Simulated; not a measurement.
**Single-point calculation of K**

The run: single-point calculation of K (slab, 6 atoms in the cell). Method and program: DFT PBEsol, scalar-relativistic, plane waves, PAW, no spin polarisation.

The structure derives from a Materials Project entry. It belongs to a series of runs on one base structure; here: clean surface. Figures and captions count atoms from 1; the log counts them from 0 in places.

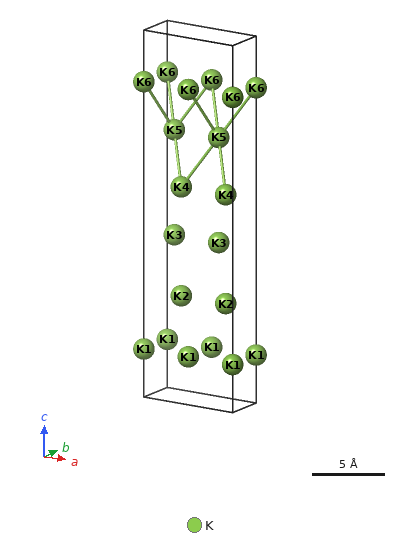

The structure (ball-and-stick view of the 2 × 1 repeat of the cell, with the vacuum cut short, seen slightly off an axis; atoms are numbered from 1 in the order of the input). An atom can appear more than once, as a periodic image.

## Summary

| quantity | value |
| --- | --- |
| outcome | converged |
| electrons treated | 54 |
| free energy | −9095.8742 eV |
| work function, top face | 2.37 eV |
| work function, bottom face | 2.40 eV |
| Fermi energy | 0.172 eV |
| gap on the k-point mesh | none (metallic) |
| work function (upper face) | 2.37 eV |
| largest force (length of the vector) | 0.039 eV/Å |
| hardware | 1 thread of Arm Neoverse N1, 98 GiB of memory available, shared host |
| wall time | 4.2 min |
| peak memory | 0.93 GiB |

The program warns: the exchange-correlation potential is rough where the density is thin.

## The input
```yaml
crystal:
  lattice:
    - [4.78642845, 0.0, 0.0]
    - [-2.39321423, 4.14516863, 0.0]
    - [0.0, 0.0, 36.3950958185]
  atoms:
    - { symbol: K, position: [0.0, 0.0, 0.2335479495] }
    - { symbol: K, position: [0.666666667, 0.3333333337, 0.340107951] }
    - { symbol: K, position: [0.3333333337, 0.6666666668, 0.4466679525] }
    - { symbol: K, position: [0.666666667, 0.3333333337, 0.5502052379] }
    - { symbol: K, position: [0.3333333337, 0.6666666668, 0.6493668969] }
    - { symbol: K, position: [0.0, 0.0, 0.7493251923] }
basis:
  ecutwfc: 420.0
  fft_grid_basis: typed
kpoints:
  mp_grid: { grid: [15, 15, 1] }
hamiltonian:
  xc: pbesol
  pseudopotentials: { kind: paw }
scf:
  occupations: { method: gaussian, width: 0.1 }
output:
  forces: true
  eigenvalues: true
  band_densities:
    - { e_range: [-2.0, -1.0] }
    - { e_range: [-1.0, -0.5] }
    - { e_range: [-0.5, -0.25] }
    - { e_range: [-0.25, 0.0] }
    - { e_range: [0.0, 0.25] }
    - { e_range: [0.25, 0.5] }
    - { e_range: [0.5, 1.0] }
  band_residual_tolerance: 1.0e-05
  write_potential: true
  elf: true
  write_density: true
  volumetric_format: npy
efield:
  axis: 3
  dipole_correction: true
  ramp_width: 0.04
checkpoint:
  read: start.run
  write: ck
  compress: false
  write_wavefunctions: false
  write_every: 100000
```

Launch command:
```bash
dft run input.yaml --threads 1 --pin off --max-ram 2211MiB --backend cpu --events-out ev --progress --plain --runs-dir out
```

## What the program printed
```
Engine: dft, aarch64-unknown-linux-gnu
Pseudopotentials: kind: paw
Pseudopotential: K, paw, valence charge 9, recommended cutoff 420 eV (normal), K.paw
Functional definition: PBEsol
  exchange = pbesol_x
  correlation = pbesol_c
Crystal: 6 atoms, lattice volume = 722.099 Å³
Basis set: ecut = 420 eV, 13951 PW (Γ), exchange–correlation on 64×64×500 points (8 copies of the dense FFT grid, shifted against one another)
Bands: 33, of which v1, the nominal top of the filled ones, is band 27 counted from 1 (26 counted from 0)
Symmetry: 6 space group operations
Space group: P3m1 (ITA 156), of the structure as read, at distance tolerance 9.0e-5 Å
k-points: 27 of 225 (time reversal used)
Non-local potential: K, projectors of the file, l = 0: 3, l = 1: 2, l = 2: 2
PAW form: soft (Blöchl's): semilocal exchange-correlation on the pseudo side does not see the compensation charge
PAW frozen core: K, regenerated for the run's functional, and the local potential with it (the file was generated under x = pbe(κ = 0.804, μ = 0.2195149727645171), c = pbe(β = 0.06672455060314922))
PAW one-centre angular grid: K, 110 points (default); XC on 64 Gauss nodes
Initial density: read from a saved state, or passed on in memory by an earlier SCF of this step, an earlier step, the calling program or the single point that the run made first
Stability of the state it starts from, as read at its close in the unpolarized treatment: not read negative (Ritz values of 1 − χ₀K, real part plus size of imaginary part, from 0.96 to 1.4, by its mixing steps under the symmetry group of the SCF that read it)
Initial wavefunctions: pseudopotential atomic-orbital guess
Functional: x = pbesol(κ = 0.804, μ = 0.12345679012345678), c = pbesol(β = 0.046)
iter 1 solved again at ethr=5.77e-5 eV; its pass at ethr=3.10e-3 eV (dr2=3.12e-2 eV) is discarded
SCF iter   1: F=—  HF=-9095.877978 eV  |F-HF|=—  |Δ(HF+E_count)|=         —  Δρ=4.25e-4  dr2=3.28e-2  ethr=5.77e-5  p=0.002 e·Å  D=5.74e-4 V/Å  ΔV_dip=-0.02 eV  dr2_dipole=1.40e-3  V_vac-E_F(+/−)=2.33/2.35 eV  ⟨swp⟩=2.4  Hψ=5623  notcnv=0
efield: sawtooth ramp at fractional position 0.9800 (handed on by an earlier solve), width 0.0400; the density the first Hamiltonian is built on has a dipole p = 0.002 e·Å; the dipole correction subtracts the counter field D = 5.74e-4 V/Å, which shifts the + side's vacuum level by -0.02 eV against the − side's; the planar-averaged density in the ramp window peaks in size at 2.4e-6 e/Å³
preconditioner: auto → LDOS  [metal: Δε(μ)=0.029 eV  Ē_g=1.754 eV  σ=0.100 eV  W_gap=0.16  n_scr=86 (ndim 8)  ℏωp=3.4 eV  f_vac=0.357  D(μ)=5.21/eV (n_scr^D=12)  β→1.0]
SCF iter   2: F=—  HF=-9095.873979 eV  |F-HF|=—  |Δ(HF+E_count)|=   4.00e-3  Δρ=2.07e-4  dr2=7.89e-4  ethr=5.77e-5  p=0.003 e·Å  D=6.32e-4 V/Å  ΔV_dip=-0.02 eV  dr2_dipole=4.96e-7  V_vac-E_F(+/−)=2.36/2.39 eV  ⟨swp⟩=1.8  Hψ=926  notcnv=0
SCF iter   3: F=—  HF=-9095.874039 eV  |F-HF|=—  |Δ(HF+E_count)|=   6.01e-5  Δρ=2.08e-4  dr2=4.85e-4  ethr=1.46e-6  p=0.002 e·Å  D=6.21e-4 V/Å  ΔV_dip=-0.02 eV  dr2_dipole=2.30e-7  V_vac-E_F(+/−)=2.37/2.39 eV  ⟨swp⟩=2.0  Hψ=1550  notcnv=0
SCF iter   4: F=—  HF=-9095.873914 eV  |F-HF|=—  |Δ(HF+E_count)|=   1.25e-4  Δρ=2.17e-5  dr2=1.24e-5  ethr=8.98e-7  p=0.002 e·Å  D=6.19e-4 V/Å  ΔV_dip=-0.02 eV  dr2_dipole=1.07e-6  V_vac-E_F(+/−)=2.37/2.39 eV  ⟨swp⟩=2.0  Hψ=1287  notcnv=0
SCF iter   5: F=—  HF=-9095.874249 eV  |F-HF|=—  |Δ(HF+E_count)|=   3.34e-4  Δρ=4.61e-6  dr2=6.85e-7  ethr=2.30e-8  p=0.002 e·Å  D=6.06e-4 V/Å  ΔV_dip=-0.02 eV  dr2_dipole=4.36e-8  V_vac-E_F(+/−)=2.37/2.39 eV  ⟨swp⟩=2.0  Hψ=1258  notcnv=0
SCF iter   6: F=—  HF=-9095.874249 eV  |F-HF|=—  |Δ(HF+E_count)|=   5.89e-8  Δρ=2.19e-6  dr2=1.14e-7  ethr=1.85e-10  p=0.002 e·Å  D=6.03e-4 V/Å  ΔV_dip=-0.02 eV  dr2_dipole=1.79e-9  V_vac-E_F(+/−)=2.37/2.39 eV  ⟨swp⟩=26.3  Hψ=8144  notcnv=0
SCF iter   7: F=-9095.874249 eV  HF=-9095.874249 eV  |F-HF|=1.35e-8  |Δ(HF+E_count)|=   1.85e-8  Δρ=1.17e-6  dr2=1.92e-8  ethr=1.85e-10  p=0.002 e·Å  D=6.03e-4 V/Å  ΔV_dip=-0.02 eV  dr2_dipole=3.14e-10  V_vac-E_F(+/−)=2.37/2.39 eV  ⟨swp⟩=14.7  Hψ=5977  notcnv=0
SCF 1 converged in 7 iterations: F = -9095.874249 eV  dr2 = 1.92e-8
  greatest PAW one-centre occupation: 0.987 electrons in one spin orbital (limit 2), on the K atom at site 5 (counted from 0), in its partial waves of l = 0
NSCF: frozen V_eff on 21 k-points
efield: sawtooth ramp at fractional position 0.9800 (kept from the solve that this one continues, or follows in the run), width 0.0400; the density the first Hamiltonian is built on has a dipole p = 0.002 e·Å; the dipole correction subtracts the counter field D = 6.03e-4 V/Å, which shifts the + side's vacuum level by -0.02 eV against the − side's; the planar-averaged density in the ramp window peaks in size at 2.5e-6 e/Å³
WARN: The output density's exchange-correlation potential varies sharply where the density is thin. Do not read a vacuum level from v_tot or v_xc, or from such a field of the output density. On a cell that repeats whose density bears no net charge and no dipole along the vacuum's axis use v_es (v_loc + v_h of the components); under efield.dipole_correction with no amplitude use v_es + v_field, which holds any external_charges[].barrier, or the levels of the report's work_function block, which leave it out; under a non-zero efield.amplitude the vacuum is tilted and has no level; on a cell that repeats and bears such a dipole with no correction it is tilted too, and efield.dipole_correction with no amplitude gives each side of its ramp a level where efield: is served; in a cell that repeats whose density bears a net charge (total_charge, or a fill off its count) it is curved and has none; of a slab under crystal.periodic whose density bears no net charge use v_es, which has a level on each side, short of where the two are joined; of another it falls or rises all the way out and has none; of a slab beside external_charges read slab_vacuum_level instead, which it has where they leave it neutral. The grid or the basis barely resolves most such structure, and the values can differ between equally converged runs; as a rule a tighter scf.convergence.dr2_threshold does not remove it. Where the density itself ripples (under the LDA too) a higher basis.ecutwfc lessens it. The files hold the spikes' plane waves up to the density's cutoff. Files: v_tot_of_output_density and the like, and their columns of v_z.tsv (output.write_potential); v_xc_of_output_density and the like, and their columns of v_comp_z.tsv (output.write_potential_components). Measured: with its Gaussian average of σ = 0.25 Å subtracted twice, the exchange-correlation potential is over 0.1 eV at 10506 of the grid points where the equally averaged density (valence and model cores) is under 1e-3 e/Å³, and 0.874 eV at the most among them, at an averaged density of 2.0e-7 e/Å³. The input density's (outcome.potential() and, of a run that writes arrays, v_tot and v_xc) is over 0.1 eV, so measured, at 2959 points of its own thin density, 0.933 eV at the most. See output.write_potential in the manual, Limitations
SCF converged after 7 iterations
Free energy (F): -9095.874249 eV
Harris-Foulkes:  -9095.874249 eV  (|F-HF|=1.35e-8)
Internal energy: -9095.847348 eV  (E = F + TS)
E sigma→0 (E₀):  -9095.860798 eV
Entropy (-TS):   -0.026901 eV (-4.483 meV/atom)
Fermi energy:    0.172353 eV
Dipole field:    D = 0.000615 V/Å  (p = 0.002455 e·Å, saw-weighted, corrected)
Work function:   Φ+ = 2.3728 eV   Φ− = 2.3952 eV
Levels:          The Fermi level and band energies are counted from a zero that moves with the ramp; work functions are not
--- Per-component energies (eV) ---
  E_band       = -942.113730
  E_kinetic    = 1510.725501
  E_local      = -16719.382471  (includes V_loc(G=0)·N_el)
  E_nonlocal   = 82.846729
  E_hartree    = 7664.579686
  E_xc         = -791.107469
  E_vxc        = -969.043649  (∫ρ·V_xc dr)
  E_paw        = -4570.819416  (= ΣΔE_a)
  E_vpaw       = -176.424907  (= ΣTr[D̂ρ^β])
  E_aug_tail   = -0.000020  (compensation charges beyond the density's cutoff)
  E_efield     = 0.000001  (sawtooth field / dipole correction)
  E_vefield    = 0.006204  (∫n·V_field dr)
  E_ewald      = 3726.662801
  E_core_change = 0.647311  (= ΣΔE_core)
  E_smearing   = -0.026901  (= −TS)
  E_closure    = 0.000000  (closes the sum)
  Σ components = -9095.874249   (vs F -9095.874249, Δ=0.00e0)
--- Forces (eV/Å), atoms counted from 1 ---
  atom   1  K      0.00000000     0.00000000     0.03888400
  atom   2  K     -0.00000000     0.00000000    -0.00883025
  atom   3  K     -0.00000000    -0.00000000    -0.01700129
  atom   4  K     -0.00000000     0.00000000    -0.03949119
  atom   5  K      0.00000000    -0.00000000     0.01647485
  atom   6  K      0.00000000    -0.00000000     0.00996314
  max |Σ_I F_I| component: 7.44e-7 eV/Å
--- Band table (eV; the first three rows and the last of 27) ---
  k-point 0: bands = ["-32.0376", "-32.0169", "-31.8581", "-31.8384", "-31.8093", "-31.8020", "-15.5982", "-15.5834", "-15.5496", "-15.5496", "-15.5289", "-15.5289", "-15.4124", "-15.3895", "-15.3812", "-15.3812", "-15.3684", "-15.3611", "-15.3611", "-15.3340", "-15.3340", "-15.3322", "-15.3245", "-15.3245", "-1.9135", "-1.7229", "-1.4124", "-0.9906", "-0.4698", "0.1087", "0.8097", "1.2659", "1.7766"]
  k-point 1: bands = ["-32.0375", "-32.0168", "-31.8580", "-31.8383", "-31.8092", "-31.8019", "-15.5979", "-15.5831", "-15.5514", "-15.5500", "-15.5308", "-15.5293", "-15.4119", "-15.3895", "-15.3829", "-15.3816", "-15.3685", "-15.3627", "-15.3616", "-15.3369", "-15.3346", "-15.3314", "-15.3260", "-15.3248", "-1.8689", "-1.6788", "-1.3691", "-0.9481", "-0.4282", "0.1494", "0.8361", "1.3004", "1.8086"]
  k-point 2: bands = ["-32.0373", "-32.0165", "-31.8578", "-31.8381", "-31.8090", "-31.8017", "-15.5971", "-15.5823", "-15.5566", "-15.5513", "-15.5361", "-15.5306", "-15.4104", "-15.3905", "-15.3865", "-15.3829", "-15.3697", "-15.3664", "-15.3628", "-15.3425", "-15.3361", "-15.3323", "-15.3295", "-15.3258", "-1.7360", "-1.5476", "-1.2401", "-0.8218", "-0.3049", "0.2695", "0.9147", "1.4024", "1.9029"]
  k-point 26: bands = ["-32.0355", "-32.0147", "-31.8559", "-31.8362", "-31.8068", "-31.8001", "-15.5913", "-15.5793", "-15.5789", "-15.5760", "-15.5592", "-15.5585", "-15.4127", "-15.4111", "-15.4029", "-15.3907", "-15.3870", "-15.3836", "-15.3675", "-15.3664", "-15.3653", "-15.3503", "-15.3405", "-15.3388", "0.9389", "0.9639", "0.9834", "1.0997", "1.1080", "1.1108", "1.3443", "1.3464", "1.4147"]
--- Band densities, each state counted as filled ---
  window                                       electrons  max residual (eV)  cut levels
  e_range: [-2, -1]                             2.106667             3.4e-9           0
  e_range: [-1, -0.5]                           1.608889             3.5e-9           0
  e_range: [-0.5, -0.25]                        1.173333             3.5e-9           0
  e_range: [-0.25, 0]                           1.075556             6.2e-7           0
  e_range: [0, 0.25]                            1.226667             1.5e-6           0
  e_range: [0.25, 0.5]                          1.546667             2.0e-6           0
  e_range: [0.5, 1]                             3.368889             2.1e-6           0
```

## File band_densities.tsv
```
# window	n_electrons	max_residual_ev	n_cut_levels
# fermi_ev = 0.172353
# range_zeros_ev = 0.172353
# range_zeros_ev: from where a range's energies are measured, in spin up and in spin down where the run solves two channels
e_range_-2_-1	2.106667	3.366e-9	0
e_range_-1_-0.5	1.608889	3.494e-9	0
e_range_-0.5_-0.25	1.173333	3.462e-9	0
e_range_-0.25_0	1.075556	6.238e-7	0
e_range_0_0.25	1.226667	1.503e-6	0
e_range_0.25_0.5	1.546667	2.020e-6	0
e_range_0.5_1	3.368889	2.134e-6	0
```

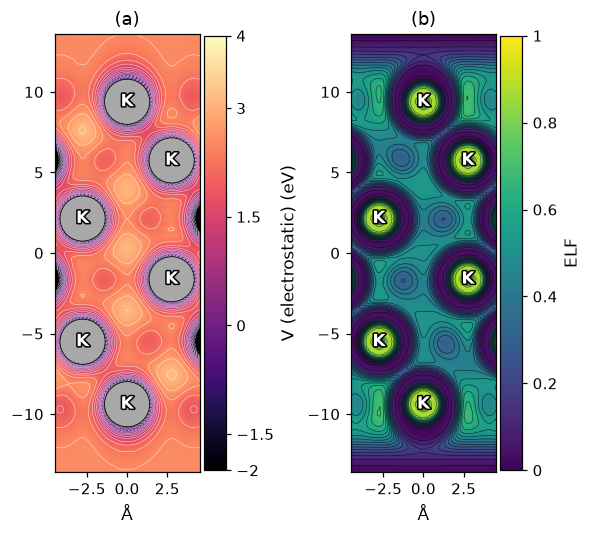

(a) electrostatic potential (local pseudopotential plus Hartree) felt by an electron; (b) ELF on the (110) plane of the calculation cell, a cut from vacuum to vacuum. Grey discs, where drawn, cover atomic cores. The section cuts through K sites. K–K (4.57 Å): the ELF is about 0.25 at the midpoint (no localised pair between them). The strong features right at K lie inside the PAW spheres (semicore, d or f shells) and say nothing about bonding. In a PAW calculation such maps are meaningful between the atoms, not at the nuclei.

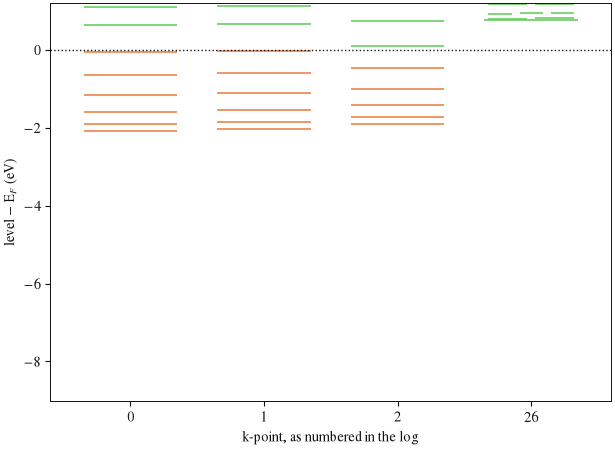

Kohn–Sham levels near the Fermi level (dotted) at the few k-points that the log prints; levels within 0.02 eV of each other stand side by side. The system is metallic on the full mesh.
